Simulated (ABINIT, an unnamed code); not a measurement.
# MgH2O2 (C2): G0W0 with ABINIT, start to end

Aim: the G0W0 gap of MgH2O2 (C2) on LDA, step by step.

Program: ABINIT 10.8.3. Level of theory: LDA and many-body steps on it, plane waves. Results are calculated unless marked as measured.

## 1. Starting point

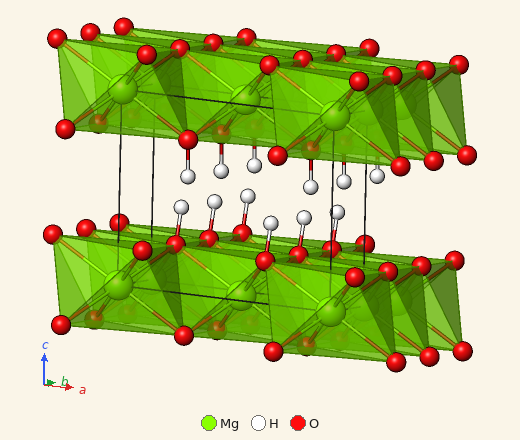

Start, viewed slightly off an axis; magnesium green, hydrogen white, oxygen red. 1×3×1 cells are drawn. This picture shows the conventional cell, with its axes. Some periodic images of atoms are drawn too.

The cell and positions are those that the Materials Project relaxed with its own functionals (PBE, PBE+U or r2SCAN), kept fixed.

## 2. Ground state

This step: ABINIT 10.8.3; DFT, LDA, plane waves, norm-conserving pseudopotentials.

The ground-state density comes first.

Input file run.abi:

```
acell 3*1.0 Angstrom
rprim 
  2.757685000000 -1.585117000000 -0.000000000000
  2.757685000000 1.585117000000 0.000000000000
  -0.421957000000 0.000000000000 4.872083000000
ntypat 3
znucl 12 1 8
natom 5
typat 1 2 2 3 3
xred 
  0.969525000000 0.030475000000 0.000000000000
  0.192992000000 0.412424000000 0.592471000000
  0.587576000000 0.807008000000 0.407529000000
  0.283862000000 0.341340000000 0.784642000000
  0.658660000000 0.716138000000 0.215358000000
pp_dirpath "pseudos"
pseudos "Mg.upf, H.upf, O.upf"
ecut 38
ngkpt 8 8 4
nshiftk 1
shiftk 0 0 0
kptopt 1
chksymbreak 0
nband 18
occopt 1
tolvrs 1e-10
nstep 60
prtwf 0
optforces 0
optstress 0
indata_prefix "in"
outdata_prefix "out"
tmpdata_prefix "tmp"
```

The run is started by

```sh
$ OMP_NUM_THREADS=1 mpirun -n 4 abinit run.abi > log
```

Numbers of over 12 decimals in the logs are rounded to 6 here.

The program printed:

```text
.Version 10.8.3 of ABINIT. v10.8.2 released Aug 2026.

 Symmetries : space group C2 (#  5); Bravais mC (1-face-center monocl.)
================================================================================
 Values of the parameters that define the memory need of the present run
     intxc =       0    ionmov =       0      iscf =       7    lmnmax =       5
     lnmax =       5     mgfft =      54  mpssoang =       3    mqgrid =    3001
     natom =       5  nloc_mem =       1    nspden =       1   nspinor =       1
    nsppol =       1      nsym =       2    n1xccc =    2501    ntypat =       3
    occopt =       1   xclevel =       1
-    mband =          18        mffmem =           1         mkmem =          20
       mpw =        3240          nfft =       69984          nkpt =          78
================================================================================
  Rough estimation (10% accuracy) of disk space for files :
================================================================================

--------------------------------------------------------------------------------
------------- Echo of variables that govern the present computation ------------
--------------------------------------------------------------------------------
 -outvars: echo values of preprocessed input variables --------
            acell      1.8897261259E+00  1.8897261259E+00  1.8897261259E+00 Bohr

      chksymbreak           0
             ecut      3.80000000E+01 Hartree
-          fftalg         312

              ixc       -1012
              kpt      0.00000000E+00  0.00000000E+00  0.00000000E+00
                       1.25000000E-01  0.00000000E+00  0.00000000E+00
                       2.50000000E-01  0.00000000E+00  0.00000000E+00
                       3.75000000E-01  0.00000000E+00  0.00000000E+00
                       5.00000000E-01  0.00000000E+00  0.00000000E+00
                       1.25000000E-01  1.25000000E-01  0.00000000E+00
                       2.50000000E-01  1.25000000E-01  0.00000000E+00
                       3.75000000E-01  1.25000000E-01  0.00000000E+00
                       5.00000000E-01  1.25000000E-01  0.00000000E+00
   [... 39 further rows ...]
                      -3.75000000E-01  5.00000000E-01  2.50000000E-01
                      -2.50000000E-01  5.00000000E-01  2.50000000E-01
                       outvar_i_n : Printing only first  50 k-points.
         kptrlatt        8    0    0      0    8    0      0    0    4
          kptrlen      3.69654702E+01
P           mkmem          20
            natom           5
            nband          18
            ngfft          36      36      54
             nkpt          78
            nstep          60
             nsym           2
           ntypat           3
              occ      2.000000  2.000000  2.000000  2.000000  2.000000  2.000000
                       2.000000  2.000000  2.000000  2.000000  2.000000  2.000000
                       0.000000  0.000000  0.000000  0.000000  0.000000  0.000000
        optforces           0
        optstress           0
            prtwf           0
            rprim      2.7576850000E+00 -1.5851170000E+00 -0.0000000000E+00
[...]
spgroup           5

           tolvrs      1.00000000E-10

             xred      9.6952500000E-01  3.0475000000E-02  0.0000000000E+00
[...]
znucl       12.00000    1.00000    8.00000

================================================================================

 chkinp: Checking input parameters for consistency.

================================================================================
== DATASET  1 ==================================================================
-   mpi_nproc: 4, omp_nthreads: 1 (-1 if OMP is not activated)

--- !DatasetInfo
iteration_state: {dtset: 1, }
dimensions: {natom: 5, nkpt: 78, mband: 18, nsppol: 1, nspinor: 1, nspden: 1, mpw: 3240, }
cutoff_energies: {ecut:  38.0, pawecutdg:  -1.0, }
electrons: {nelect:   2.40000000E+01, charge:   0.00000000E+00, occopt:   1.00000000E+00, tsmear:   1.00000000E-02, }

 Real(R)+Recip(G) space primitive vectors, cartesian coordinates (Bohr,Bohr^-1):
 R(1)=  5.2112694 -2.9954370  0.0000000  G(1)=  0.0959459 -0.1669206  0.0083096
 R(2)=  5.2112694  2.9954370  0.0000000  G(2)=  0.0959459  0.1669206  0.0083096
 R(3)= -0.7973832  0.0000000  9.2069025  G(3)=  0.0000000  0.0000000  0.1086142
 Unit cell volume ucvol=  2.8744003E+02 bohr^3
 Angles (23,13,12)=  9.42901162E+01  9.42901162E+01  5.97805679E+01 degrees

 getcut: wavevector=  0.0000  0.0000  0.0000  ngfft=  36  36  54
         ecut(hartree)=     38.000   => boxcut(ratio)=   2.10617

--- Pseudopotential description ------------------------------------------------
- Mg Generated using ONCVPSP code by D. R. Hamann
- 12.00000  10.00000  180309                  znucl, zion, pspdat
12 -1012 1 -1 1510                            pspcod,pspxc,lmax,lloc,mmax
     nproj     2     2     0
  pspatm : epsatm=    9.23542517
         --- l  ekb(1:nproj) -->
[...]
pspatm: atomic psp has been read  and splines computed

- H Generated using ONCVPSP code by D. R. Hamann
-  1.00000   1.00000  180309                  znucl, zion, pspdat
12 -1012 1 -1 1180                            pspcod,pspxc,lmax,lloc,mmax
     nproj     2     1     0
  pspatm : epsatm=    0.35439867
         --- l  ekb(1:nproj) -->
[...]
1   -0.275071
 pspatm: atomic psp has been read  and splines computed

- O Generated using ONCVPSP code by D. R. Hamann
-  8.00000   6.00000  201201                  znucl, zion, pspdat
12 -1012 2 -1 926                             pspcod,pspxc,lmax,lloc,mmax
     nproj     2     2     1
  pspatm : epsatm=    6.27558587
         --- l  ekb(1:nproj) -->
[...]
2   -1.033686
 pspatm: atomic psp has been read  and splines computed

   5.39889462E+02                                ecore*ucvol(ha*bohr**3)
--------------------------------------------------------------------------------

_setup2: Arith. and geom. avg. npw (full set) are    3215.770    3215.760

================================================================================

--- !BeginCycle
iteration_state: {dtset: 1, }
solver: {iscf: 7, nstep: 60, nline: 4, wfoptalg: 0, }
tolerances: {tolvrs: 1.00E-10, }

     iter   Etot(hartree)      deltaE(h)  residm     vres2
 ETOT  1  -93.355420311787    -9.336E+01 1.045E-01 9.667E+02
 ETOT  2  -93.365271345513    -9.851E-03 1.455E-02 7.474E+02
 ETOT  3  -93.604781546904    -2.395E-01 7.294E-03 2.539E+01
 ETOT  4  -93.608577277238    -3.796E-03 1.623E-03 6.045E-01
 ETOT  5  -93.608726657197    -1.494E-04 8.025E-04 3.948E-02
 ETOT  6  -93.608730038487    -3.381E-06 4.376E-04 3.090E-04
 ETOT  7  -93.608730094516    -5.603E-08 1.151E-03 5.864E-05
 ETOT  8  -93.608730099838    -5.322E-09 4.816E-04 3.817E-07
 ETOT  9  -93.608730099914    -7.599E-11 8.326E-04 9.605E-08
 ETOT 10  -93.608730099933    -1.918E-11 2.509E-04 7.466E-10
 ETOT 11  -93.608730099934    -1.108E-12 3.230E-04 1.006E-11

 At SCF step   11       vres2   =  1.01E-11 < tolvrs=  1.00E-10 =>converged.

--- !ResultsGS
iteration_state: {dtset: 1, }
comment   : Summary of ground state results
lattice_vectors:
- [  5.2112694,  -2.9954370,  -0.0000000, ]
- [  5.2112694,   2.9954370,   0.0000000, ]
- [ -0.7973832,   0.0000000,   9.2069025, ]
lattice_lengths: [   6.01082,    6.01082,    9.24137, ]
lattice_angles: [ 94.290,  94.290,  59.781, ] # degrees, (23, 13, 12)
lattice_volume:   2.8744003E+02
convergence: {deltae: -1.108E-12, res2:  1.006E-11, residm:  3.230E-04, diffor:  0.000E+00, }
etotal    :  -9.36087301E+01
entropy   :   0.00000000E+00
fermie    :   1.02615148E-02
cartesian_stress_tensor: null
pressure_GPa: null
xred      :
- [  9.6953E-01,   3.0475E-02,   0.0000E+00, Mg]
- [  1.9299E-01,   4.1242E-01,   5.9247E-01,  H]
- [  5.8758E-01,   8.0701E-01,   4.0753E-01,  H]
- [  2.8386E-01,   3.4134E-01,   7.8464E-01,  O]
- [  6.5866E-01,   7.1614E-01,   2.1536E-01,  O]
cartesian_forces: null
force_length_stats: {min: null, max: null, mean: null, }

 Integrated electronic density in atomic spheres:
 ------------------------------------------------
 Atom  Sphere_radius  Integrated_density
[...]
================================================================================

 ----iterations are completed or convergence reached----

 Mean square residual over all n,k,spin=   29.432E-08; max=  32.301E-05
 reduced coordinates (array xred) for    5 atoms
       0.969525000000      0.030475000000      0.000000000000
       0.192992000000      0.412424000000      0.592471000000
       0.587576000000      0.807008000000      0.407529000000
       0.283862000000      0.341340000000      0.784642000000
       0.658660000000      0.716138000000      0.215358000000
 rms dE/dt=  0.0000E+00; max dE/dt=  0.0000E+00; dE/dt below (all hartree)
    1       0.000000000000      0.000000000000      0.000000000000
    2       0.000000000000      0.000000000000      0.000000000000
    3       0.000000000000      0.000000000000      0.000000000000
    4       0.000000000000      0.000000000000      0.000000000000
    5       0.000000000000      0.000000000000      0.000000000000

 cartesian coordinates (angstrom) at end:
    1      2.757685    -1.488504     0.000000
    2      1.419549     0.347825     2.886568
    3      3.673864     0.347825     1.985515
    4      1.393025     0.091109     3.822841
    5      3.700388     0.091109     1.049242
 length scales=  1.889726125908  1.889726125908  1.889726125908 bohr
              =  1.000000000000  1.000000000000  1.000000000000 angstroms
 prteigrs : about to open file out_EIG
 Fermi (or HOMO) energy (hartree) =   0.01026   Average Vxc (hartree)=  -0.37386
 Eigenvalues (hartree) for nkpt=  78  k points:
 kpt#   1, nband= 18, wtk=  0.00391, kpt=  0.0000  0.0000  0.0000 (reduced coord)
  -2.60262   -1.40620   -1.40500   -1.40483   -0.64061   -0.59938   -0.23301   -0.10892
  -0.00945   -0.00843    0.00897    0.01026    0.15607    0.32023    0.43774    0.54793
   0.59119    0.61093
 prteigrs : prtvol=0 or 1, do not print more k-points.

--- !EnergyTerms
iteration_state     : {dtset: 1, }
comment             : Components of total free energy in Hartree
kinetic             :  5.73297383459000E+01
hartree             :  3.46645737050637E+01
xc                  : -1.67183683977072E+01
Ewald energy        : -4.75018788700438E+01
psp_core            :  1.87826814901536E+00
local_psp           : -9.94017046885575E+01
non_local_psp       : -2.38593583436049E+01
total_energy        : -9.36087300999344E+01
total_energy_eV     : -2.54722331074510E+03
band_energy         : -1.70452016527954E+01

== END DATASET(S) ==============================================================
================================================================================

 -outvars: echo values of variables after computation  --------
           etotal     -9.3608730100E+01
            nband          18
             nkpt          78
          spgroup           5
 [... the other variables as echoed above ...]

 Calculation completed.
```

Run time: 36 s. Hardware: 4 MPI ranks of Intel Xeon Platinum 8488C (Sapphire Rapids), shared host; peak memory 0.39 GiB; 2.4 min of CPU time.

Numbers from this step:

* total energy: -2547.2233 eV
* gap: 3.968 eV
* k of the valence top: 0, 0, 0
* k of the conduction bottom: 0, 0, 0
* least direct gap: 3.968 eV

The gap is direct, at Γ.

(Continued in part 2 of 3.)

[Paths, hosts, dates, memory and timing lines, banners, echoed tables and standing remarks are left out of the program output.]

[Logs are printed without paths, hosts, clocks, repeated set-up lines and the standing remarks that a program may print on its own settings, such as how far it seeks lower states.]

[Runs of the session that timed out or met a known fault of the program may be left out.]

[Hosts, paths, dates, database ids (printed as entryN), source tags and the programs' standing remarks are cut or masked in the printed files.]

[G0W0 gaps are taken among the corrected bands and points alone; a level outside them can change the order at an edge.]

[Where the unnamed code stands beside ABINIT at settings called matched, ABINIT's density can come from a denser mesh and the files from another edition; pairs whose starting gaps differed by over 0.03 eV were left out, so agreement reads better than it is.]
